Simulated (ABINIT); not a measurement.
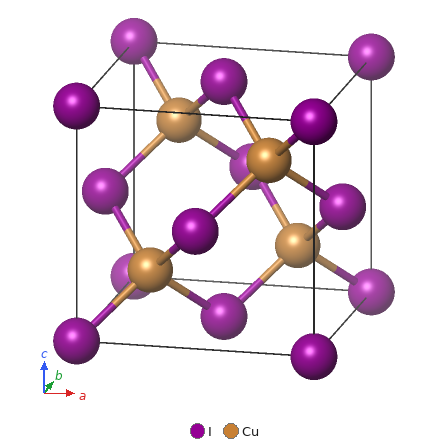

System: CuI, space group F-43m (No. 216). The picture shows the conventional cell.

The given structure:
```
I Cu
1.0
     0.00000    3.03150    3.03150
     3.03150    0.00000    3.03150
     3.03150    3.03150    0.00000
I Cu
1 1
Direct
  0.00000 0.00000 0.00000
  0.75000 0.75000 0.75000
```

Calculation (ABINIT 10.8.3): plane-wave DFT, no spin polarisation; energies at scaled volumes of the given cell, shape and fractions fixed, counted from the fit's minimum, third-order Birch-Murnaghan fit. Level: r2SCAN.

- k mesh: 8×8×8
- occupations: Fermi–Dirac
- smearing width: 0.05 eV
- potentials: JTH PAW PBE v2.0
- wave cutoff: 843.6 eV
- program settings: ecut fine grid 1442.2 eV

Predict the energy and pressure against volume. The volume takes the values 26.19, 26.75, 27.30, 27.86, 28.42, 28.97, 29.53 Å³/atom.

A third-order Birch–Murnaghan fit gives V0 = 27.61 Å³/atom, B0 = 44.3 GPa and B′ = 4.7. The energy is 11.22 meV/atom at volume 26.19 Å³/atom and 16.22 meV/atom at 29.53 Å³/atom; the lowest computed point is at volume 27.86 Å³/atom (0.28 meV/atom). The pressure falls from 2.56 GPa at volume 26.19 Å³/atom to −2.53 GPa at 29.53 Å³/atom, and changes sign near 27.57 Å³/atom.

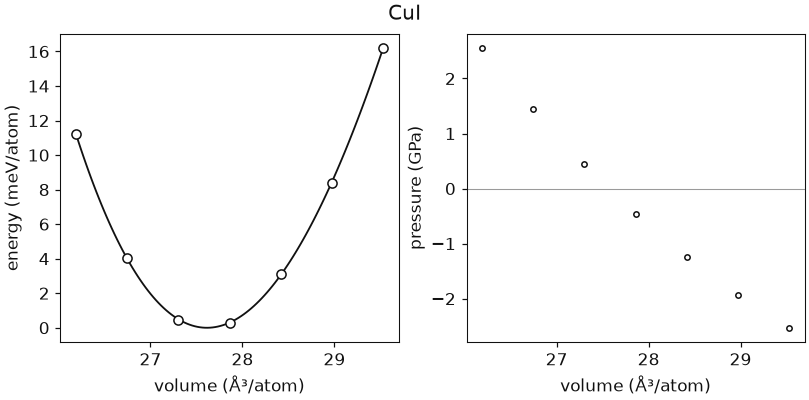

Keep in mind: pressures at fixed basis lie under the slope of the energies.

The r2SCAN equation of state behind this (2 atoms in its input) needed 8.7 min of wall time on 4 MPI ranks of Arm Neoverse V1. The command was `mpirun --bind-to none -np 4 abinit run.abi > log 2>&1`. The host was shared with other jobs.
